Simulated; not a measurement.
# Ga2O3 (C2/m):Hf_Ga, thermodynamic levels from a 120-atom cell

Charge states of Hf_Ga in Ga2O3 (C2/m), set against the band edges. Model: a cell of 120 host atoms with 1 Ga taken out and 1 Hf put in.

Calculated with an electronic-structure code; place-levels on r2SCAN runs: charge-transition levels and formation energies with image-charge correction and potential alignment at the atomic sites; PAW set soft_1.

Experimental background.

“Theoretical and experimental investigation of optical absorption anisotropy in beta-Ga2O3” (2015, arxiv:1511.02601) reports for Ga2O3, monoclinic beta, by polarised optical absorption, Tauc extrapolation (nominally undoped (-201) EFG wafer, 0.65 mm thick, 300 K): band gap (optical absorption edge, E parallel to [102]) 4.52 eV [Absorption onset of a 0.65 mm thick n-type (-201) wafer, a different sample from the E||c …].

Most raw output is cut from this account.

### 1. Set-up

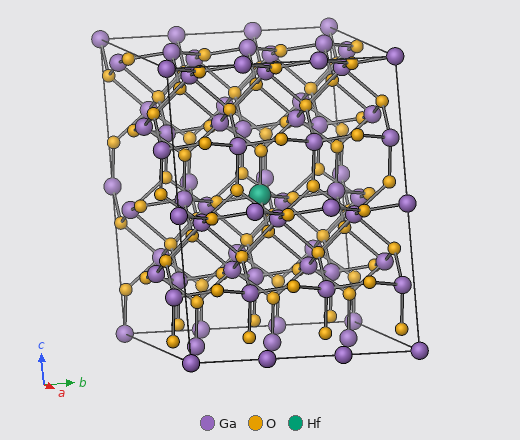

Start, viewed slightly off an axis; gallium purple, oxygen orange, hafnium teal. Bonds to atoms that aren't drawn are left out. Some periodic images of atoms are drawn too.

The cell holds 120 atoms: 47 Ga, 72 O and 1 Hf. Cell: a = 12.253 Å, b = 9.117 Å, c = 11.616 Å, α = 90.0°, β = 103.8°, γ = 90.0°. It derives from Ga2O3 (space group C2/m). Nearest the centre at fractional (0.591, 0.500, 0.397): Hf48 at 0.00 Å, O78 at 1.83 Å, O90 at 1.84 Å, O50 at 1.84 Å, O56 at 1.87 Å, Ga88 at 3.04 Å, Ga8 at 3.04 Å, Ga42 at 3.28 Å.

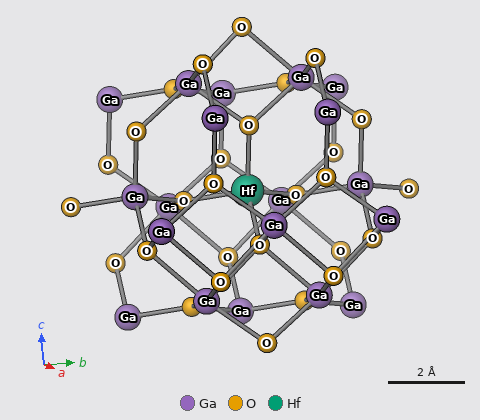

The atoms within 5 Å of the centre.

Known beforehand: the electronic dielectric constant, (4.07, 4.18, 4.18), and the static one, principal values (10.78, 10.83, 13.86), computed on the host (DFPT, PBEsol, on the r2SCAN cell), and a cell off the functional's own equilibrium shifts the ionic part.

The cell's shortest repeat is 9.1 Å.

### 2. The runs of each charge state

Levels follow from differences of total energies between charge states, each relaxed by itself.

Random displacements of about 0.05 Å break the site symmetry at the start, so that the relaxation can reach a distorted minimum if there is one. Forces are taken at one point at (¼, ¼, ¼). The cell holds 1 electron more than the neutral one, with a uniform background that keeps it neutral on the whole.

The sampling was tested on the host first: at the k-points planned (1x1x1 shifted 0.25 0.25 0.25) its energy lies 0.000 eV an atom from the dense-mesh value, under the bound of 0.02 eV set for this test; that bounds the host's error, not the defect's.

One of the inputs; charge, spin and start change from state to state.

The input, qm1.relax/input.yaml:

```yaml
crystal:
  lattice:
    - [12.25319083, 0.0, -0.00523009]
    - [0.0, 3.03896096, 0.0]
    - [-1.38346229, 0.0, 5.64095242]
  atoms:
    - { symbol: Ga, position: [0.34129147, 0.0, 0.68554557] }
    - { symbol: Ga, position: [0.84129147, 0.5, 0.68554557] }
    - { symbol: Ga, position: [0.15870853, 0.5, 0.31445443] }
    - { symbol: Ga, position: [0.65870853, 0.0, 0.31445443] }
    - { symbol: Ga, position: [0.4094761, 0.5, 0.2051927] }
    - { symbol: Ga, position: [0.9094761, 0.0, 0.2051927] }
    - { symbol: Ga, position: [0.0905239, 0.0, 0.7948073] }
    - { symbol: Ga, position: [0.5905239, 0.5, 0.7948073] }
    - { symbol: O, position: [0.003746, 0.5, 0.74380369] }
    - { symbol: O, position: [0.503746, 0.0, 0.74380369] }
    - { symbol: O, position: [0.496254, 0.0, 0.25619631] }
    - { symbol: O, position: [0.996254, 0.5, 0.25619631] }
    - { symbol: O, position: [0.32666853, 0.5, 0.43647625] }
    - { symbol: O, position: [0.82666853, 0.0, 0.43647625] }
    - { symbol: O, position: [0.17333147, 0.0, 0.56352375] }
    - { symbol: O, position: [0.67333147, 0.5, 0.56352375] }
    - { symbol: O, position: [0.16419004, 0.0, 0.10911846] }
    - { symbol: O, position: [0.66419004, 0.5, 0.10911846] }
    - { symbol: O, position: [0.33580996, 0.5, 0.89088154] }
    - { symbol: O, position: [0.83580996, 0.0, 0.89088154] }
  supercell: [1, 3, 2]
  defects: [{ substitution: { at: 47, symbol: Hf } }]
total_charge: -1
basis:
  ecutwfc: 500
  xc_grid: 2
hamiltonian:
  xc: r2scan
  pseudopotentials: { kind: paw, paw: { folder: soft_1 } }
kpoints:
  mp_grid: { grid: [1, 1, 1], shift: [0.25, 0.25, 0.25] }
scf:
  occupations: { method: fixed }
  max_iter: 100
output:
  forces: true
  charged_corrections:
    epsilon: [4.07, 4.18, 4.18]
    static_epsilon: [[11.02, 0.0, -0.83], [0.0, 10.83, 0.0], [-0.83, 0.0, 13.62]]
relax:
  f_tol: 0.02
  max_steps: 80
  random_displacement: { amplitude: 0.05, seed: 1084 }
checkpoint:
  write: "../qm1.relax.run"
  compress: false
  write_wavefunctions: true
  write_every: 100000
```

Started as:

```bash
$ dft run input.yaml --threads 32 --pin off --max-ram 56524MiB --backend cuda --events-out ev --progress --plain --runs-dir out --max-vram 78GiB
```

Defect states can disperse in a cell of this size, so the energy is taken again at a 2×2×2 shifted mesh, on the relaxed structure.

The run of this state that the levels use, under r2SCAN:

The input, qm1.point/input.yaml:

```yaml
crystal:
  checkpoint: "../qm1.relax.run"
  host: checkpoint
total_charge: -1
basis:
  ecutwfc: 500
  xc_grid: 2
hamiltonian:
  xc: r2scan
  pseudopotentials: { kind: paw, paw: { folder: soft_1 } }
kpoints:
  mp_grid: { grid: [2, 2, 2], shift: [0.5, 0.5, 0.5] }
scf:
  occupations: { method: fermi_dirac, width: 0.01 }
  max_iter: 100
output:
  forces: true
  eigenvalues: true
  charged_corrections:
    epsilon: [4.07, 4.18, 4.18]
    static_epsilon: [[11.02, 0.0, -0.83], [0.0, 10.83, 0.0], [-0.83, 0.0, 13.62]]
    defect_position: [0.590524, 0.5, 0.397404]
  eigenstates: { localisation: true }
  populations: true
  band_densities: [{ bands: [v1, v1] }, { bands: [c1, c1] }]
  write_density: true
  write_potential: true
  volumetric_format: npy
checkpoint:
  read: "../qm1.relax.run"
  write: "../qm1.point.run"
  compress: false
  write_wavefunctions: false
  write_every: 100000
```

Relaxations under r2SCAN at one point at (¼, ¼, ¼); times on 1 × NVIDIA GB200 with 32 threads of Arm Neoverse V2, shared host:

```csv
charge,moment (μB),occupations,outcome,steps,largest displacement against the far atoms (Å),time
−1,0,fixed,converged,9,0.12,14 s
0,1,fixed,converged,7,0.12,21 s
+1,0,fixed,converged,6,0.12,13 s
−1,2,fixed,converged,8,0.12,20 s
```

Single points under r2SCAN at a 2×2×2 shifted mesh; times on 1 × NVIDIA GB200 with 32 threads of Arm Neoverse V2, shared host:

```csv
charge,moment (μB),occupations,outcome,time
−1,0,fermi-dirac,converged,7.6 s
0,1,fermi-dirac,converged,17 s
+1,0,fermi-dirac,converged,6.7 s
−1,2,fermi-dirac,converged,17 s
```

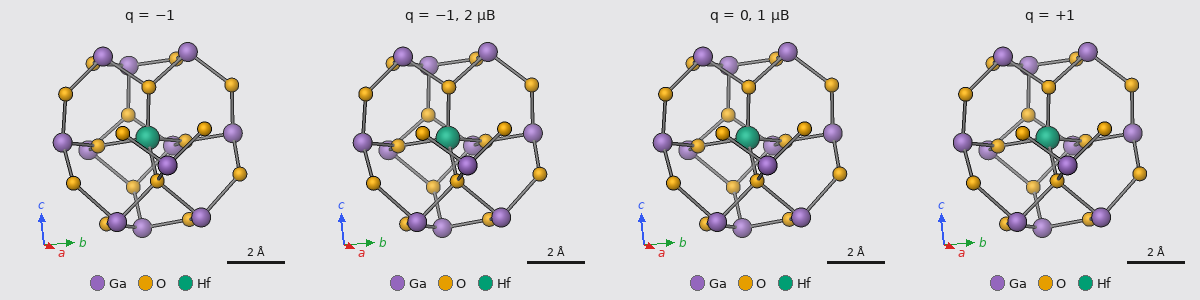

The structures near the centre after relaxation with r2SCAN, by charge.

Distances (Å) from Hf48 to the nearest atoms after relaxation with r2SCAN:

| charge | moment (μB) | 1. | 2. | 3. | 4. | 5. | 6. |
| --- | --- | --- | --- | --- | --- | --- | --- |
| −1 | 0 | O 1.93 | O 1.93 | O 1.93 | O 1.96 | Ga 3.10 | Ga 3.11 |
| −1 | 2 | O 1.93 | O 1.93 | O 1.93 | O 1.96 | Ga 3.10 | Ga 3.11 |
| 0 | 1 | O 1.93 | O 1.93 | O 1.93 | O 1.96 | Ga 3.10 | Ga 3.10 |
| +1 | 0 | O 1.93 | O 1.93 | O 1.93 | O 1.97 | Ga 3.10 | Ga 3.10 |

### 3. Placing the levels, r2SCAN

A charged cell interacts with its images and the background, and its potential has another zero than the host's. place-levels removes the first by a point-charge model, screened by the static dielectric constant since the ions have relaxed around the charge, and the second by comparing potentials at atoms far from the defect.

The host is a run of the defect-free crystal in the same cutoffs, grids and k-points, so that basis and sampling errors cancel in part in the differences. Its band edges come from a run of the primitive cell that searches the zone for them. The host is run in a cell of 20 atoms on a matching mesh. Chemical potentials are energies per atom of Ga (alpha-Ga (Cmce)) and Hf (hcp), run with the same functional and cutoff.

The input, levels.point.yaml:

```yaml
host:
  run: host.point.run
  levels_from: { run: edges.point.run }
states: [qm1.point.run, q0_M1.point.run, qp1.point.run, qm1_M2.point.run]
geometry_from:
  qm1.point.run: qm1.relax.run
  q0_M1.point.run: q0_M1.relax.run
  qp1.point.run: qp1.relax.run
  qm1_M2.point.run: qm1_M2.relax.run
  host.point.run: host.relax.run
chemical_potentials:
  Ga:
    energy: -3790.270342
    dataset: <sha256 of the dataset>
  Hf:
    energy: -15733.791958
    dataset: "<sha256 of the dataset>"
epsilon: [4.07, 4.18, 4.18]
static_epsilon:
  - [11.02, 0.0, -0.83]
  - [0.0, 10.83, 0.0]
  - [-0.83, 0.0, 13.62]
vertical:
  - { from: qm1.point.run, to: qm1.point_neutral.run }
  - { from: qp1.point.run, to: qp1.point_neutral.run }
  - { from: qm1_M2.point.run, to: qm1_M2.point_neutral.run }
```

Started as:

```bash
$ dft place-levels levels.point.yaml -- --threads 32 --pin off --max-ram 56524MiB --backend cuda --max-vram 78GiB
```

Run time: 0.53 s. Hardware: 32 threads of Arm Neoverse V2, shared host.

Levels between the charges placed, in eV above the valence top:

```csv
,gap (eV),(+1/0),(0/−1)
r2SCAN,3.04,3.05,3.04
```

Corrections by state:

| charge | moment (μB) | image terms and alignment (eV) | band filling (eV) | ε used | over the lowest of its charge, as the program ranks them, band filling apart (eV) |
| --- | --- | --- | --- | --- | --- |
| +1 | 0.0 | 0.344 | - | principal values (10.78, 10.83, 13.86) | 0.000 |
| 0 | 1.0 | 0.000 | -0.644 | - | 0.000 |
| −1 | 0.0 | -0.140 | -1.502 | principal values (10.78, 10.83, 13.86) | 0.000 |
| −1 | 2.0 | -0.143 | - | principal values (10.78, 10.83, 13.86) | 0.929 |

The charged structures listed were also run neutral, and place-levels reads from each pair, by the potential or the spins, how wide the charge is by which they differ; that can be the carrier of either run.

```csv
charge,rms radius (Å),spread where it is widest against the cell (Å),wide from (Å),reading
+1,8.4,5.56,2.06,wide
−1,8.4,5.62,2.06,wide
```

The neutral runs of these pairs need not share the spin of the lowest neutral state, and very wide values only mean spread over the cell.

From the program's caveats on the states, each cut to its opening words:

- charge +1, −1: it parts from the run at its places by a charge that spreads by about 5.6 Å along one vector (2.1 Å or more is wide), by its potential at epsilon [4.07, 4.18, [...]
- charge 0 (1 μB): a band-filling correction moves a carrier to the host's band edge, which changes its energy by -0.644 eV
- charge 0 (1 μB): its moments are held at its close (magnetization.spin_locking), by a field of 0.065 eV a Bohr magneton, and its energy and levels are of the state that this [...]
- charge 0 (1 μB), −1 (2 μB): flagged: stability check not made
- charge −1: a band-filling correction moves a carrier to the host's band edge, which changes its energy by -1.502 eV
- charge −1: its alignment with the host at atomic sites is doubtful: the mean over the far sites moves by -0.0727 eV from their farther parts to their nearer, more than [...]
- charge −1 (2 μB): it parts from the run at its places by a charge that spreads by about 5.2 Å along one vector (2.1 Å or more is wide), by its potential at epsilon [4.07, 4.18, [...]
- charge −1 (2 μB): its alignment with the host at atomic sites is doubtful: the mean over the far sites moves by -0.0724 eV from their farther parts to their nearer, more than [...]
- charge −1 (2 μB): its moments are held at its close (magnetization.spin_locking), by a field of 0.531 eV a Bohr magneton, and its energy and levels are of the state that this [...]

Chemical potentials of the elements' reference phases, run alike. Formation energies (elemental references), with the Fermi level at the valence top and at the conduction bottom (gap 3.04 eV):

| charge | at valence top (eV) | at conduction bottom (eV) | correction included (eV) |
| --- | --- | --- | --- |
| +1 | -5.35 | -2.31 | 0.34 |
| 0 | -2.30 | -2.30 | -0.64 |
| −1 | 0.75 | -2.29 | -1.64 |

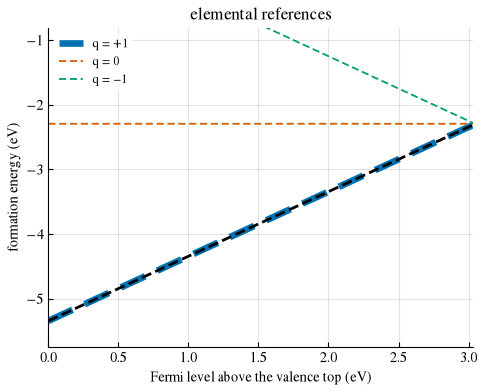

Formation energy against Fermi level; the thick line follows the lowest charge state.

### 4. Effect of the sampling

The relaxations' own energies give the levels at their sampling, for comparison.

The input, levels.relax_mesh.yaml:

```yaml
host:
  run: host.relax.run
  levels_from: { run: edges.relax.run }
states: [qm1.relax.run, q0_M1.relax.run, qp1.relax.run, qm1_M2.relax.run]
chemical_potentials:
  Ga:
    energy: -3790.270342
    dataset: <sha256 of the dataset>
  Hf:
    energy: -15733.791958
    dataset: "<sha256 of the dataset>"
```

Started as:

```bash
$ dft place-levels levels.relax_mesh.yaml -- --threads 32 --pin off --max-ram 56524MiB --backend cuda --max-vram 78GiB
```

Elapsed: 0.17 s, on 32 threads.

Levels between neighbouring charges, in eV above the valence top:

```
                        gap (eV)  (+1/0)  (0/−1)
one point at (¼, ¼, ¼)      3.04    3.05    3.04
  a 2×2×2 shifted mesh      3.04    3.05    3.04
```

Going from one point at (¼, ¼, ¼) to a 2×2×2 shifted mesh moves formation energies against the elements by up to 0.00 eV; band-filling terms, which differ between samplings, are in these energies.

### 5. Summary of results

| Quantity | Value |
| --- | --- |
| gap of the host | 3.04 eV (r2SCAN) |
| level (plus 1/0) | 3.05 eV above the valence top, past the conduction bottom, not a change between lowest states (3.69 eV above the valence top without the band-filling term) |
| level (0/minus 1) | 3.04 eV above the valence top, past the conduction bottom, not a change between lowest states (3.90 eV above the valence top without the band-filling term) |
| lowest of the charges placed, just above the valence top (0.02 eV) | +1 |
| lowest of the charges placed, just below the conduction bottom (0.02 eV) | +1 |
| lowest formation energy at mid-gap of the charges run, elemental references | -3.83 eV |

**Reading.** Of the charges placed (−1, 0 and +1), +1 is the lowest from 0.02 eV above the valence top to 0.02 eV below the conduction bottom, a gap of 3.04 eV. Charges above +1 were not placed, so these runs say nothing of levels that involve them. States placed: +1 at 0 μB; 0 at 1 μB; −1 at 0 μB and 2 μB. Other spin states or structures, where not listed, weren't placed. The program finds carriers beyond a band edge of the host and adds a band-filling term at charge −1 (-1.50 eV) and 0 (-0.64 eV); steps to such a charge show no bound level, and a defect level inside a band would be read the same way. Hf is taken at its element; compounds, which aren't counted here, bound the chemical potentials and would shift these formation energies. The lowest formation energy (elemental references) is negative across the gap, so the defect would form by itself: these chemical potentials lie beyond what competing compounds allow, or the host is unstable against it. Going from one point at (¼, ¼, ¼) to a 2×2×2 shifted mesh moves formation energies against the elements by up to 0.00 eV; band-filling terms, which differ between samplings, are in these energies. The program doubts the alignment of potentials for at least one state, a sign that the cell is small. Limits: r2SCAN makes the gap too small and tends to spread out bound carriers; where a gas molecule sets a chemical potential or the host's formation energy, its binding is uncorrected; spin–orbit coupling, which can matter with heavy atoms, is left out.

Comparison with the measured values:

| quantity | measured | r2SCAN |
| --- | --- | --- |
| band gap (least gap of the host; the measured gap is an optical one, which needn't be the least gap) (eV) | 4.52 | 3.04 (-1.48 eV) |

Measured values from arxiv:1511.02601 (2015).

**Verdict.** The band gap is off by -1.48 eV: a clear miss. Local and semilocal functionals usually give gaps below the measured ones. An optical gap can lie under the band gap by the exciton's binding. Zero-point and thermal motion shift the measured gap.

[Logs are printed without paths, hosts, clocks, repeated set-up lines and the standing remarks that a program may print on its own settings, such as how far it seeks lower states.]

[Hosts, paths, dates, database ids (printed as entryN), source tags and the programs' standing remarks are cut or masked in the printed files.]

[Where a table of states has a column of steps, it counts the stored structures, which are thinned; the runs took as many ionic steps or more.]

[A defect's name tells the site on which it was built; relaxed atoms can leave that site.]

[For some hosts the program warned that the k-mesh of the response run may be too coarse for force constants and the static dielectric constant; such warnings are not shown here.]
